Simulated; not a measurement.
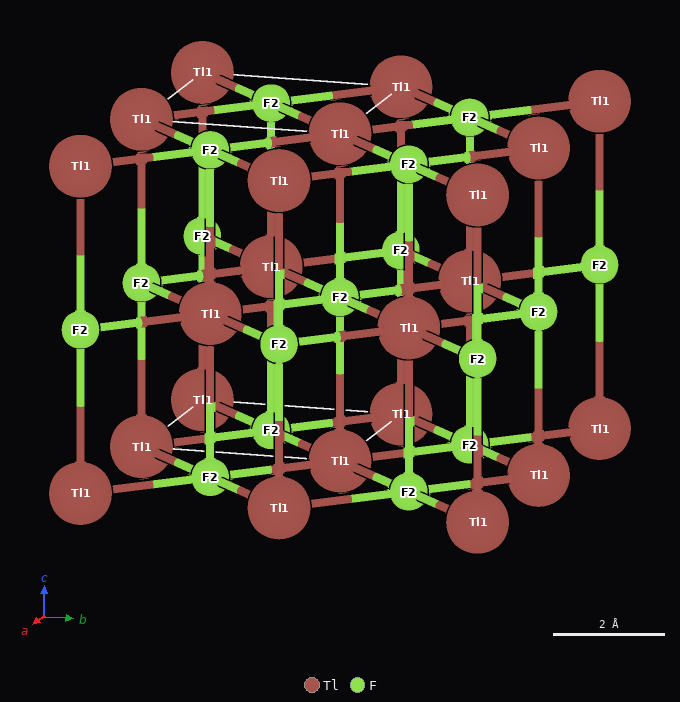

Figure 1. The input geometry (ball-and-stick view of the cell 2 times as large as that of the calculation, set on its symmetry axes, repeated 2 × 2 × 1, seen slightly off an axis; atoms are numbered from 1 in the order of the input). An atom can appear more than once, as a periodic image. Near neighbours in the periodic cell (some may lie outside the picture): Tl has 6 F at 2.67 to 3.06 Å; F has 6 Tl at 2.67 to 3.06 Å.

Geometry relaxation of TlF (part 1 of 2)

The run: geometry relaxation of TlF (I4/mmm, 2 atoms in the cell). Method and program: DFT PBE, scalar-relativistic, plane waves, PAW, no spin polarisation.

The structure derives from an entry of the Crystallography Open Database. Figures and captions count atoms from 1; the log counts them from 0 in places.

## Output
```
Engine: dft, aarch64-unknown-linux-gnu
Pseudopotentials: kind: paw
Pseudopotential: Tl, paw, valence charge 13, recommended cutoff 420 eV (normal), Tl.paw
Pseudopotential: F, paw, valence charge 7, recommended cutoff 420 eV (normal), F.paw
Functional definition: PBE
  parameter kappa = 0.804
  parameter beta = 0.06672455060314922
  exchange = pbe_x(kappa = kappa, mu = beta*pi^2/3)
  correlation = pbe_c(beta = beta)
Crystal: 2 atoms, lattice volume = 43.479 Å³
Basis set: ecut = 420 eV, 831 PW (Γ), exchange–correlation on 60×60×60 points (8 copies of the dense FFT grid, shifted against one another)
Bands: 14, of which v1, the nominal top of the filled ones, is band 10 counted from 1 (9 counted from 0)
Symmetry: 16 space group operations
Space group: I4/mmm (ITA 139), of the structure as read, at distance tolerance 3.5e-5 Å
k-points: 59 of 512
Non-local potential: Tl, projectors of the file, l = 0: 2, l = 1: 2, l = 2: 2, l = 3: 1
Non-local potential: F, projectors of the file, l = 0: 2, l = 1: 2, l = 2: 1
PAW form: soft (Blöchl's): semilocal exchange-correlation on the pseudo side does not see the compensation charge
PAW one-centre angular grid: Tl, 590 points (default); XC on 64 Gauss nodes
PAW one-centre angular grid: F, 110 points (default); XC on 64 Gauss nodes
Initial density: superposition of atomic densities (neutral atoms: chi_scale 0, normalization atom), corrected by the library's trained network
Initial wavefunctions: pseudopotential atomic-orbital guess
Functional: x = pbe(κ = 0.804, μ = 0.2195149727645171), c = pbe(β = 0.06672455060314922)
SCF iter   1: F=—  HF=-12253.053894 eV  |F-HF|=—  |Δ(HF+E_count)|=         —  Δρ=1.72e-3  dr2=2.47e-4  ethr=1.77e-3  ⟨swp⟩=6.0  Hψ=4569  notcnv=0
preconditioner: auto → none  [insulator: Δε(μ)=1.969 eV  Ē_g=15.361 eV  σ=0.050 eV  W_gap=1.00  n_scr=14 (ndim 8)  ℏωp=25.2 eV  f_vac=0.041  D(μ)=0.00/eV (n_scr^D=0)  ε∞_Penn≈3.7]
SCF iter   2: F=—  HF=-12253.053061 eV  |F-HF|=—  |Δ(HF+E_count)|=   8.33e-4  Δρ=8.11e-4  dr2=4.90e-5  ethr=1.24e-6  ⟨swp⟩=2.0  Hψ=1767  notcnv=0
SCF iter   3: F=—  HF=-12253.053110 eV  |F-HF|=—  |Δ(HF+E_count)|=   4.96e-5  Δρ=1.28e-4  dr2=5.11e-6  ethr=2.45e-7  ⟨swp⟩=2.0  Hψ=1371  notcnv=0
SCF iter   4: F=—  HF=-12253.053111 eV  |F-HF|=—  |Δ(HF+E_count)|=   6.36e-7  Δρ=1.11e-4  dr2=3.61e-6  ethr=2.55e-8  ⟨swp⟩=2.0  Hψ=1415  notcnv=0
SCF iter   5: F=—  HF=-12253.053110 eV  |F-HF|=—  |Δ(HF+E_count)|=   7.38e-7  Δρ=2.83e-5  dr2=2.09e-7  ethr=1.80e-8  ⟨swp⟩=2.0  Hψ=984  notcnv=0
SCF iter   6: F=-12253.053110 eV  HF=-12253.053110 eV  |F-HF|=9.30e-9  |Δ(HF+E_count)|=   4.13e-8  Δρ=7.54e-6  dr2=1.43e-8  ethr=5.00e-10  ⟨swp⟩=4.3  Hψ=2684  notcnv=0
SCF 1 converged in 6 iterations: F = -12253.053110 eV  dr2 = 1.43e-8
  greatest PAW one-centre occupation: 0.970 electrons in one spin orbital (limit 2), on the Tl atom at site 0 (counted from 0), in its partial waves of l = 2
relax step   1: F+E_penalty+E_count = -12253.05311036 eV  Δ(F+E_penalty+E_count) = +0.000e0 eV  max|allowed force component| = 2.465e-29 eV/Å  Δτ_max = 0.0000 Å  P = +3.423 GPa  Ω = 43.479 Å³  fix = [volume]  reactions: volume +3.423 GPa  (6 SCF iters, dr2 threshold 1.00e-7 eV, accepted)
Basis set: ecut = 420 eV, 869 PW (Γ), exchange–correlation on 60×60×60 points (8 copies of the dense FFT grid, shifted against one another)
Initial density: handed on by an earlier stage of this run
Initial wavefunctions: those handed on with the density
iter 1 solved again at ethr=1.22e-5 eV; its pass at ethr=3.10e-3 eV (dr2=2.43e-3 eV) is discarded
SCF iter   1: F=—  HF=-12253.103633 eV  |F-HF|=—  |Δ(HF+E_count)|=         —  Δρ=3.45e-3  dr2=2.41e-3  ethr=1.22e-5  ⟨swp⟩=1.8  Hψ=6402  notcnv=0
preconditioner: auto → none  [insulator: Δε(μ)=2.030 eV  Ē_g=15.310 eV  σ=0.050 eV  W_gap=1.00  n_scr=14 (ndim 8)  ℏωp=25.2 eV  f_vac=0.035  D(μ)=0.00/eV (n_scr^D=0)  ε∞_Penn≈3.7]
SCF iter   2: F=—  HF=-12253.102958 eV  |F-HF|=—  |Δ(HF+E_count)|=   6.75e-4  Δρ=1.58e-3  dr2=5.64e-4  ethr=1.20e-5  ⟨swp⟩=2.2  Hψ=1123  notcnv=0
SCF iter   3: F=—  HF=-12253.102952 eV  |F-HF|=—  |Δ(HF+E_count)|=   6.28e-6  Δρ=1.47e-3  dr2=6.36e-4  ethr=2.82e-6  ⟨swp⟩=2.0  Hψ=1415  notcnv=0
SCF iter   4: F=—  HF=-12253.102799 eV  |F-HF|=—  |Δ(HF+E_count)|=   1.53e-4  Δρ=9.95e-5  dr2=5.98e-7  ethr=2.82e-6  ⟨swp⟩=2.0  Hψ=1343  notcnv=0
SCF iter   5: F=—  HF=-12253.102802 eV  |F-HF|=—  |Δ(HF+E_count)|=   3.19e-6  Δρ=2.90e-5  dr2=5.99e-8  ethr=1.00e-9  ⟨swp⟩=6.1  Hψ=3989  notcnv=0
SCF iter   6: F=-12253.102802 eV  HF=-12253.102802 eV  |F-HF|=5.60e-10  |Δ(HF+E_count)|=   1.19e-7  Δρ=2.10e-6  dr2=7.18e-10  ethr=3.00e-10  ⟨swp⟩=2.0  Hψ=2643  notcnv=0
SCF 2 converged in 6 iterations: F = -12253.102802 eV  dr2 = 7.18e-10
relax step   2: F+E_penalty+E_count = -12253.10280203 eV  Δ(F+E_penalty+E_count) = -4.969e-2 eV  max|allowed force component| = 3.944e-31 eV/Å  Δτ_max = 0.0000 Å  P = +2.212 GPa  Ω = 43.479 Å³  energy of the carried Pulay correction = -2.104e-4 eV  fix = [volume]  reactions: volume +2.212 GPa  (6 SCF iters, dr2 threshold 2.00e-7 eV, accepted)
iter 1 solved again at ethr=6.29e-6 eV; its pass at ethr=3.10e-3 eV (dr2=1.26e-3 eV) is discarded
SCF iter   1: F=—  HF=-12253.113338 eV  |F-HF|=—  |Δ(HF+E_count)|=         —  Δρ=2.60e-3  dr2=1.38e-3  ethr=6.29e-6  ⟨swp⟩=2.0  Hψ=6353  notcnv=0
preconditioner: auto → none  [insulator: Δε(μ)=2.063 eV  Ē_g=15.305 eV  σ=0.050 eV  W_gap=1.00  n_scr=14 (ndim 8)  ℏωp=25.2 eV  f_vac=0.035  D(μ)=0.00/eV (n_scr^D=0)  ε∞_Penn≈3.7]
SCF iter   2: F=—  HF=-12253.112902 eV  |F-HF|=—  |Δ(HF+E_count)|=   4.36e-4  Δρ=1.16e-3  dr2=2.81e-4  ethr=6.29e-6  ⟨swp⟩=1.6  Hψ=1081  notcnv=0
SCF iter   3: F=—  HF=-12253.112892 eV  |F-HF|=—  |Δ(HF+E_count)|=   1.02e-5  Δρ=1.05e-3  dr2=3.34e-4  ethr=1.41e-6  ⟨swp⟩=2.0  Hψ=1414  notcnv=0
SCF iter   4: F=—  HF=-12253.112809 eV  |F-HF|=—  |Δ(HF+E_count)|=   8.32e-5  Δρ=7.55e-5  dr2=2.87e-7  ethr=1.41e-6  ⟨swp⟩=2.0  Hψ=1358  notcnv=0
SCF iter   5: F=—  HF=-12253.112810 eV  |F-HF|=—  |Δ(HF+E_count)|=   9.51e-7  Δρ=1.62e-5  dr2=3.59e-8  ethr=1.00e-9  ⟨swp⟩=6.6  Hψ=4059  notcnv=0
SCF iter   6: F=-12253.112810 eV  HF=-12253.112810 eV  |F-HF|=1.30e-9  |Δ(HF+E_count)|=   2.52e-9  Δρ=3.70e-6  dr2=2.14e-9  ethr=1.80e-10  ⟨swp⟩=2.0  Hψ=2918  notcnv=0
SCF 3 converged in 6 iterations: F = -12253.112810 eV  dr2 = 2.14e-9
  greatest PAW one-centre occupation: 0.969 electrons in one spin orbital (limit 2), on the Tl atom at site 0 (counted from 0), in its partial waves of l = 2
relax step   3: F+E_penalty+E_count = -12253.11280952 eV  Δ(F+E_penalty+E_count) = -1.001e-2 eV  max|allowed force component| = 2.445e-29 eV/Å  Δτ_max = 0.0000 Å  P = +1.751 GPa  Ω = 43.479 Å³  energy of the carried Pulay correction = -3.648e-4 eV  fix = [volume]  reactions: volume +1.751 GPa  (6 SCF iters, dr2 threshold 2.00e-7 eV, accepted)
iter 1 solved again at ethr=2.47e-7 eV; its pass at ethr=3.10e-3 eV (dr2=4.93e-5 eV) is discarded
SCF iter   1: F=—  HF=-12253.112971 eV  |F-HF|=—  |Δ(HF+E_count)|=         —  Δρ=2.91e-4  dr2=1.74e-5  ethr=2.47e-7  ⟨swp⟩=3.8  Hψ=6172  notcnv=0
preconditioner: auto → none  [insulator: Δε(μ)=2.067 eV  Ē_g=15.308 eV  σ=0.050 eV  W_gap=1.00  n_scr=14 (ndim 8)  ℏωp=25.2 eV  f_vac=0.035  D(μ)=0.00/eV (n_scr^D=0)  ε∞_Penn≈3.7]
SCF iter   2: F=—  HF=-12253.112968 eV  |F-HF|=—  |Δ(HF+E_count)|=   3.64e-6  Δρ=1.28e-4  dr2=3.36e-6  ethr=8.71e-8  ⟨swp⟩=1.0  Hψ=826  notcnv=0
SCF iter   3: F=—  HF=-12253.112967 eV  |F-HF|=—  |Δ(HF+E_count)|=   7.59e-7  Δρ=7.02e-5  dr2=1.49e-6  ethr=1.68e-8  ⟨swp⟩=2.5  Hψ=1332  notcnv=0
SCF iter   4: F=-12253.112967 eV  HF=-12253.112967 eV  |F-HF|=3.40e-9  |Δ(HF+E_count)|=   3.65e-7  Δρ=8.06e-6  dr2=3.31e-9  ethr=4.08e-10  ⟨swp⟩=3.6  Hψ=3297  notcnv=0
SCF 4 converged in 4 iterations: F = -12253.112967 eV  dr2 = 3.31e-9
relax step   4: F+E_penalty+E_count = -12253.11296663 eV  Δ(F+E_penalty+E_count) = -1.571e-4 eV  max|allowed force component| = 4.314e-32 eV/Å  Δτ_max = 0.0000 Å  P = +1.782 GPa  Ω = 43.479 Å³  energy of the carried Pulay correction = -3.477e-4 eV  fix = [volume]  reactions: volume +1.782 GPa  (4 SCF iters, dr2 threshold 8.16e-8 eV, accepted)
Basis set: ecut = 420 eV, 869 PW (Γ), exchange–correlation on 54×54×54 points (8 copies of the dense FFT grid, shifted against one another)
Initial wavefunctions: pseudopotential atomic-orbital guess (no wavefunctions were taken with the density)
iter 1 solved again at ethr=2.18e-7 eV; its pass at ethr=3.10e-3 eV (dr2=4.37e-5 eV) is discarded
SCF iter   1: F=—  HF=-12253.118827 eV  |F-HF|=—  |Δ(HF+E_count)|=         —  Δρ=5.84e-4  dr2=2.02e-5  ethr=2.18e-7  ⟨swp⟩=3.5  Hψ=6799  notcnv=0
preconditioner: auto → none  [insulator: Δε(μ)=2.067 eV  Ē_g=15.308 eV  σ=0.050 eV  W_gap=1.00  n_scr=14 (ndim 8)  ℏωp=25.2 eV  f_vac=0.038  D(μ)=0.00/eV (n_scr^D=0)  ε∞_Penn≈3.7]
SCF iter   2: F=—  HF=-12253.118913 eV  |F-HF|=—  |Δ(HF+E_count)|=   8.56e-5  Δρ=2.78e-4  dr2=8.30e-6  ethr=1.01e-7  ⟨swp⟩=2.0  Hψ=1414  notcnv=0
SCF iter   3: F=—  HF=-12253.118939 eV  |F-HF|=—  |Δ(HF+E_count)|=   2.62e-5  Δρ=1.73e-4  dr2=4.66e-6  ethr=4.15e-8  ⟨swp⟩=2.0  Hψ=1414  notcnv=0
SCF iter   4: F=—  HF=-12253.118945 eV  |F-HF|=—  |Δ(HF+E_count)|=   5.94e-6  Δρ=1.57e-5  dr2=1.80e-8  ethr=2.33e-8  ⟨swp⟩=2.0  Hψ=1414  notcnv=0
SCF iter   5: F=—  HF=-12253.118946 eV  |F-HF|=—  |Δ(HF+E_count)|=   5.92e-7  Δρ=1.59e-6  dr2=5.94e-10  ethr=9.02e-11  ⟨swp⟩=2.0  Hψ=1416  notcnv=0
SCF iter   6: F=-12253.118946 eV  HF=-12253.118946 eV  |F-HF|=1.82e-11  |Δ(HF+E_count)|=  2.11e-10  Δρ=2.03e-7  dr2=6.26e-12  ethr=1.00e-12  ⟨swp⟩=4.0  Hψ=2772  notcnv=0
SCF 5 converged in 6 iterations: F = -12253.118946 eV  dr2 = 6.26e-12
relax step   5: F+E_penalty+E_count = -12253.11894572 eV  Δ(F+E_penalty+E_count) = -5.979e-3 eV  max|allowed force component| = 9.466e-30 eV/Å  Δτ_max = 0.0000 Å  P = +1.983 GPa  Ω = 43.479 Å³  fix = [volume]  reactions: volume +1.983 GPa  stress off target by 3.57e-1 GPa on what of the cell is left free  SCF on the basis re-selected at this cell (its energy is not comparable with the rows above)  (6 SCF iters)
basis re-selected at this cell: Δ(F+E_penalty+E_count) = -5.979e-3 eV, ΔP = +0.202 GPa vs the last step (what re-selecting the basis moved, of the pressure what is left beyond the Pulay correction that the steps carried, after the strain that the cell walked since its last selection, with what the two solves' SCF thresholds leave and, on support functions, any second-order correction that the steps lacked; it is no measure of the basis error at this ecutwfc). The dense FFT grid was sized anew with the basis: this SCF ran on 27×27×27 points, the steps before it on 30×30×30, so part of this shift can come from that change (see relax.cell in the input reference). This SCF's stress stands 3.57e-1 GPa from its target on what of the cell is left free (relax.cell.stress_tol is 1.50e-1 GPa) and its largest allowed force component is 9.47e-30 eV/Å (relax.f_tol is 1.50e-2 eV/Å): not within both, so this SCF does not close the relaxation
iter 1 solved again at ethr=2.44e-7 eV; its pass at ethr=3.10e-3 eV (dr2=4.88e-5 eV) is discarded
SCF iter   1: F=—  HF=-12253.119534 eV  |F-HF|=—  |Δ(HF+E_count)|=         —  Δρ=4.79e-4  dr2=4.71e-5  ethr=2.44e-7  ⟨swp⟩=2.4  Hψ=6055  notcnv=0
preconditioner: auto → none  [insulator: Δε(μ)=2.067 eV  Ē_g=15.307 eV  σ=0.050 eV  W_gap=1.00  n_scr=14 (ndim 8)  ℏωp=25.2 eV  f_vac=0.038  D(μ)=0.00/eV (n_scr^D=0)  ε∞_Penn≈3.7]
SCF iter   2: F=—  HF=-12253.119506 eV  |F-HF|=—  |Δ(HF+E_count)|=   2.85e-5  Δρ=2.11e-4  dr2=8.93e-6  ethr=2.36e-7  ⟨swp⟩=1.0  Hψ=826  notcnv=0
SCF iter   3: F=—  HF=-12253.119503 eV  |F-HF|=—  |Δ(HF+E_count)|=   2.88e-6  Δρ=3.98e-5  dr2=4.57e-7  ethr=4.46e-8  ⟨swp⟩=2.7  Hψ=1396  notcnv=0
SCF iter   4: F=-12253.119503 eV  HF=-12253.119503 eV  |F-HF|=4.66e-9  |Δ(HF+E_count)|=   1.13e-7  Δρ=1.24e-5  dr2=1.07e-8  ethr=1.00e-9  ⟨swp⟩=5.0  Hψ=3479  notcnv=0
SCF 6 converged in 4 iterations: F = -12253.119503 eV  dr2 = 1.07e-8
relax step   6: F+E_penalty+E_count = -12253.11950273 eV  Δ(F+E_penalty+E_count) = -5.570e-4 eV  max|allowed force component| = 1.504e-30 eV/Å  Δτ_max = 0.0000 Å  P = +1.969 GPa  Ω = 43.479 Å³  energy of the carried Pulay correction = +1.014e-6 eV  fix = [volume]  reactions: volume +1.969 GPa  (4 SCF iters, dr2 threshold 2.00e-7 eV, accepted)
iter 1 solved again at ethr=7.45e-8 eV; its pass at ethr=3.10e-3 eV (dr2=1.49e-5 eV) is discarded
SCF iter   1: F=—  HF=-12253.119554 eV  |F-HF|=—  |Δ(HF+E_count)|=         —  Δρ=4.04e-5  dr2=9.18e-8  ethr=7.45e-8  ⟨swp⟩=3.0  Hψ=6894  notcnv=0
SCF iter   2: F=—  HF=-12253.119540 eV  |F-HF|=—  |Δ(HF+E_count)|=   1.35e-5  Δρ=1.95e-5  dr2=2.38e-8  ethr=4.59e-10  ⟨swp⟩=2.1  Hψ=1363  notcnv=0
SCF iter   3: F=—  HF=-12253.119541 eV  |F-HF|=—  |Δ(HF+E_count)|=   3.01e-7  Δρ=1.16e-5  dr2=3.84e-8  ethr=1.19e-10  ⟨swp⟩=2.0  Hψ=1416  notcnv=0
SCF iter   4: F=-12253.119541 eV  HF=-12253.119541 eV  |F-HF|=1.01e-9  |Δ(HF+E_count)|=   3.29e-9  Δρ=1.09e-6  dr2=8.64e-11  ethr=1.00e-12  ⟨swp⟩=3.0  Hψ=3311  notcnv=0
SCF 7 converged in 4 iterations: F = -12253.119541 eV  dr2 = 8.64e-11
relax step   7: F+E_penalty+E_count = -12253.11954058 eV  Δ(F+E_penalty+E_count) = -3.786e-5 eV  max|allowed force component| = 1.528e-30 eV/Å  Δτ_max = 0.0000 Å  P = +1.971 GPa  Ω = 43.479 Å³  fix = [volume]  reactions: volume +1.971 GPa  stress off target by 6.25e-2 GPa on what of the cell is left free  SCF on the basis re-selected at this cell (its energy is not comparable with the rows above)  (4 SCF iters)
```

The PBE fixed-volume relaxation behind this (2 atoms in its input) needed 3.9 s of wall time on 4 threads of Arm Neoverse V2, with a peak memory of 0.34 GiB. The command was `dft run input.yaml --threads 4 --pin off --max-ram 8192MiB --backend cpu --events-out ev --progress --plain --runs-dir out`. The host was shared with other jobs. The program was a development build.
